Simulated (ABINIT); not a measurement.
# Beyond one shot: BiOBr (P4/nmm), part 3 of 3

Aim: iterate the self-energy on BiOBr (P4/nmm) and follow the gap from cycle to cycle.

ABINIT 10.8.3; PBEsol and many-body steps on it, plane waves. Known limits of the many-body steps: not at the basis limit; no spin-orbit coupling; coarse k mesh.

So far. Step 9 (evGW, cycle 1): Against G0W0 in ABINIT (4×4×2 mesh, 134 bands, screening to 103.4 eV, Godby-Needs plasmon pole), the gap moves by +0.362 eV. Step 12 (evGW, cycle 2): Against the cycle before, the gap moves by +0.028 eV.

The database entry behind the starting cell differs from later determinations by our own check (0.1 to 0.3 % short, probably kX units), so it need not match the best structure at ambient conditions.

**13. Screening, 4×4×2 mesh, 134 bands, screening to 103.4 eV**

This step: RPA screening on PBEsol, plane waves, norm-conserving pseudopotentials.

Contents of run.abi:

```
acell 3*1.0 Angstrom
rprim 
  3.916000000000 0.000000000000 0.000000000000
  0.000000000000 3.916000000000 0.000000000000
  0.000000000000 0.000000000000 8.077000000000
ntypat 3
znucl 83 35 8
natom 6
typat 1 1 2 2 3 3
xred 
  0.000000000000 0.500000000000 0.154000000000
  0.500000000000 0.000000000000 0.846000000000
  0.000000000000 0.500000000000 0.653000000000
  0.500000000000 0.000000000000 0.347000000000
  0.000000000000 0.000000000000 0.000000000000
  0.500000000000 0.500000000000 0.000000000000
pp_dirpath "pseudos"
pseudos "Bi.upf, Br.upf, O.upf"
ecut 42
ngkpt 4 4 2
nshiftk 1
shiftk 0 0 0
kptopt 1
chksymbreak 0
istwfk *1
occopt 1
irdwfk 1
optdriver 3
nband 134
ecuteps 3.8
inclvkb 2
awtr 1
symchi 1
gwcalctyp 10
mbpt_sciss 1.896 eV
nqptdm 1
qptdm 
  0 0 0
indata_prefix "in"
outdata_prefix "out"
tmpdata_prefix "tmp"
```

Command:

```
> OMP_NUM_THREADS=1 mpirun -n 4 abinit run.abi > log
```

Numbers of over 12 decimals in the logs are rounded to 6 here.

Output:

```text
.Version 10.8.3 of ABINIT. v10.8.2 released Aug 2026.

 Symmetries : space group P4/n m m (#129); Bravais tP (primitive tetrag.)
[... echo of the input left out ...]
== DATASET  1 ==================================================================
-   mpi_nproc: 4, omp_nthreads: 1 (-1 if OMP is not activated)

--- !DatasetInfo
iteration_state: {dtset: 1, }
dimensions: {natom: 6, nkpt: 12, mband: 134, nsppol: 1, nspinor: 1, nspden: 1, mpw: 10904, }
cutoff_energies: {ecut:  42.0, pawecutdg:  -1.0, }
[...]
[... chi0 elements left out ...]
 For q-point:  0.000010 0.000020 0.000030
  dielectric constant =   5.3719
  dielectric constant without local fields =   6.0113

  Average fulfillment of the sum rule on Im[epsilon] for q-point    1 :     51.39  [%]
[... wings left out ...]
== END DATASET(S) ==============================================================
================================================================================

 -outvars: echo values of variables after computation  --------
           etotal      0.0000000000E+00
            nband         134
             nkpt          12
          spgroup         129
 [... the other variables as echoed above ...]

 Calculation completed.
```

Wall time 2 min (4 MPI ranks of Arm Neoverse V2, shared host); peak memory 3.8 GiB.

This step gave:

| Property | Result |
| --- | --- |
| ε∞ with local fields, on this mesh, along the program's q direction | 5.372 |
| the same without local fields | 6.011 |
| plasma frequency | 32.00 eV |
| plane waves in the screening matrix | 305 |

This screening uses the functional's bands under a rigid shift, the mean opening of the cycle before.

**14. Screening, 4×4×2 mesh, 134 bands, screening to 103.4 eV**

This step: RPA screening on PBEsol from quasiparticle energies, plane waves, norm-conserving pseudopotentials.

Changes to run.abi since step 13:

```diff
@@ -33,7 +33,17 @@
 symchi 1
+irdqps 1
 gwcalctyp 10
-mbpt_sciss 1.896 eV
-nqptdm 1
+nqptdm 11
 qptdm 
-  0 0 0
+  0.2500000000 0.0000000000 0.0000000000
+  0.5000000000 0.0000000000 0.0000000000
+  0.2500000000 0.2500000000 0.0000000000
+  0.5000000000 0.2500000000 0.0000000000
+  0.5000000000 0.5000000000 0.0000000000
+  0.0000000000 0.0000000000 0.5000000000
+  0.2500000000 0.0000000000 0.5000000000
+  0.5000000000 0.0000000000 0.5000000000
+  0.2500000000 0.2500000000 0.5000000000
+  0.5000000000 0.2500000000 0.5000000000
+  0.5000000000 0.5000000000 0.5000000000
 indata_prefix "in"
```

Contents of mrgscr.stdin:

```
2
merged
q0_SCR
out_SCR
1
```

Command:

```
> OMP_NUM_THREADS=1 mpirun -n 4 abinit run.abi > log; mrgscr < mrgscr.stdin
```

Output:

```text
.Version 10.8.3 of ABINIT. v10.8.2 released Aug 2026.

 Symmetries : space group P4/n m m (#129); Bravais tP (primitive tetrag.)
[... echo of the input left out ...]
== DATASET  1 ==================================================================
-   mpi_nproc: 4, omp_nthreads: 1 (-1 if OMP is not activated)

--- !DatasetInfo
iteration_state: {dtset: 1, }
dimensions: {natom: 6, nkpt: 12, mband: 134, nsppol: 1, nspinor: 1, nspden: 1, mpw: 10904, }
cutoff_energies: {ecut:  42.0, pawecutdg:  -1.0, }
[...]
q-point number  1        q = ( 0.250000, 0.000000, 0.000000) [r.l.u.]
--------------------------------------------------------------------------------
[... chi0 elements left out ...]
  Average fulfillment of the sum rule on Im[epsilon] for q-point    2 :     58.45  [%]

--------------------------------------------------------------------------------
  q-point number  2        q = ( 0.500000, 0.000000, 0.000000) [r.l.u.]
--------------------------------------------------------------------------------
[... chi0 elements left out ...]
  Average fulfillment of the sum rule on Im[epsilon] for q-point    3 :     51.91  [%]

 [... 9 further q-points ...]
```

The job ended after 3.1 min (4 MPI ranks; peak memory 3.5 GiB; 13 min of CPU time).

This step gave:

```yaml
plasma_frequency: 32.00 eV
plane_waves_in_the_screening_matrix: 305
```

This screening reads the quasiparticle levels of the cycle before.

**15. evGW, cycle 3**

This step: evGW on PBEsol, plane waves, norm-conserving pseudopotentials.

Changes to run.abi since step 14:

```diff
@@ -27,12 +27,10 @@
 irdwfk 1
-optdriver 3
+optdriver 4
 nband 134
-ecuteps 3.8
-inclvkb 2
-awtr 1
-symchi 1
-irdqps 1
 gwcalctyp 10
-nqptdm 11
-qptdm 
+ecutsigx 42
+symsigma 1
+nkptgw 12
+kptgw 
+  0.0000000000 0.0000000000 0.0000000000
   0.2500000000 0.0000000000 0.0000000000
@@ -48,2 +46,19 @@
   0.5000000000 0.5000000000 0.5000000000
+bdgw 
+  33 52
+  33 52
+  33 52
+  33 52
+  33 52
+  33 52
+  33 52
+  33 52
+  33 52
+  33 52
+  33 52
+  33 52
+ecuteps 3.8
+irdscr 1
+ppmodel 1
+irdqps 1
 indata_prefix "in"
```

Command:

```
> OMP_NUM_THREADS=1 mpirun -n 4 abinit run.abi > log
```

Output:

```text
.Version 10.8.3 of ABINIT. v10.8.2 released Aug 2026.

 Symmetries : space group P4/n m m (#129); Bravais tP (primitive tetrag.)
[... echo of the input left out ...]
== DATASET  1 ==================================================================
-   mpi_nproc: 4, omp_nthreads: 1 (-1 if OMP is not activated)

--- !DatasetInfo
iteration_state: {dtset: 1, }
dimensions: {natom: 6, nkpt: 12, mband: 134, nsppol: 1, nspinor: 1, nspden: 1, mpw: 10904, }
cutoff_energies: {ecut:  42.0, pawecutdg:  -1.0, }
[...]
.  kptgw no:  4; Maximum DeltaE = (  -0.002   0.000) for band index:  5
[...]
.  kptgw no: 11; Maximum DeltaE = (  -0.002  -0.000) for band index:  1
.  kptgw no: 12; Maximum DeltaE = (  -0.002  -0.000) for band index:  2

== END DATASET(S) ==============================================================
================================================================================

 -outvars: echo values of variables after computation  --------
           etotal      0.0000000000E+00
            nband         134
             nkpt          12
          spgroup         129
 [... the other variables as echoed above ...]

 Calculation completed.
```

Run time: 13 min. Hardware: 4 MPI ranks; peak memory 6.1 GiB; 51 min of CPU time.

Numbers from this step:

```yaml
quasiparticle_gap_on_the_mesh: 4.024 eV
gap_of_the_density_functional_on_the_mesh: 2.207 eV
k_of_the_valence_top: 0.25, 0, 0.5
k_of_the_conduction_bottom: 0, 0, 0.5
least_direct_quasiparticle_gap_on_the_computed_points: 4.286 eV
```

Against the cycle before, the gap moves by +0.003 eV.

**16. Side by side**

Times are wall times on 4 MPI ranks of Arm Neoverse V2, shared host, good to a factor of about two. A run's time includes the screening step that it read.

```
           run   mesh  bands  screening cutoff (eV)  DFT gap (eV)  gap on the mesh (eV)  direct (eV)  ε∞ used    time
          G0W0  4×4×2    134                  103.4         2.207                 3.631        4.200     6.79   5 min
evGW0, cycle 1  4×4×2    134                  103.4         2.207                 3.711        3.966     6.79  16 min
evGW0, cycle 2  4×4×2    134                  103.4         2.207                 3.714        3.979     6.79  16 min
 evGW, cycle 1  4×4×2    134                  103.4         2.207                 3.993        4.248     5.56  17 min
 evGW, cycle 2  4×4×2    134                  103.4         2.207                 4.021        4.285     5.39  17 min
 evGW, cycle 3  4×4×2    134                  103.4         2.207                 4.024        4.286     5.37  18 min
```

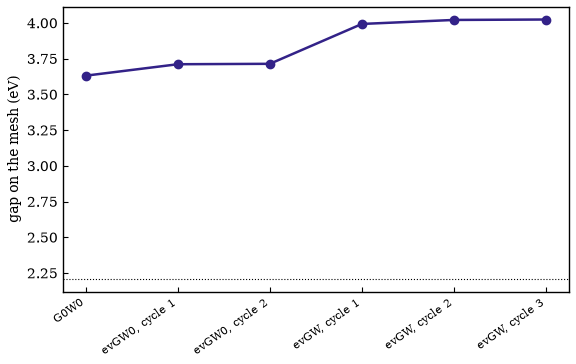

The gap through the cycles; the dotted line is the starting gap.

**17. Summary of results**

| Quantity | Value |
| --- | --- |
| G0W0 | 3.631 eV |
| evGW0, cycle 1 | 3.711 eV |
| evGW0, cycle 2 | 3.714 eV |
| evGW, cycle 1 | 3.993 eV |
| evGW, cycle 2 | 4.021 eV |
| evGW, cycle 3 | 4.024 eV |
| known limits | not at the basis limit; no spin-orbit coupling; coarse k mesh |

Only the bands that the input lists are updated; the others, empty or deep, keep the functional's energies or take a rigid shift. The evGW loop starts from the last levels of evGW0, so its cycles and time come on top of those. evGW0 ends at 3.71 eV, +0.08 eV from G0W0, after 2 cycles that took 24 min beside the first screening; the last moved the gap by 0.003 eV. evGW ends at 4.02 eV, +0.39 eV from G0W0, after 3 cycles that took 52 min beside the first screening; the last moved the gap by 0.003 eV. Bands and cutoff are finite, so the gap is not at the basis limit. The miss can reach some tenths of an eV and take either sign; the mesh is an error of its own. A denser mesh or path gives a starting gap of 2.09 eV: the GW mesh misses a band edge, so its gaps are not the fundamental one. The 4×4×2 mesh is coarse for this cell, which bears on the long-range parts of exchange and screening. Where an edge is built on 6p states of lead, bismuth or thallium, scalar-relativistic gaps usually stand too wide, by a few tenths to over one eV. In the updated screening the q = 0 part is built from Kohn-Sham bands under a rigid shift, the other q from the quasiparticle levels. The many-body steps are scalar-relativistic: spin-orbit coupling is not in them.

[Paths, hosts, dates, memory and timing lines, banners, echoed tables and standing remarks are left out of the program output.]

[Logs are printed without paths, hosts, clocks, repeated set-up lines and the standing remarks that a program may print on its own settings, such as how far it seeks lower states.]

[Runs of the session that timed out or met a known fault of the program may be left out.]

[Hosts, paths, dates, database ids (printed as entryN), source tags and the programs' standing remarks are cut or masked in the printed files.]

[G0W0 gaps are taken among the corrected bands and points alone; a level outside them can change the order at an edge.]

[Where the unnamed code stands beside ABINIT at settings called matched, ABINIT's density can come from a denser mesh and the files from another edition; pairs whose starting gaps differed by over 0.03 eV were left out, so agreement reads better than it is.]
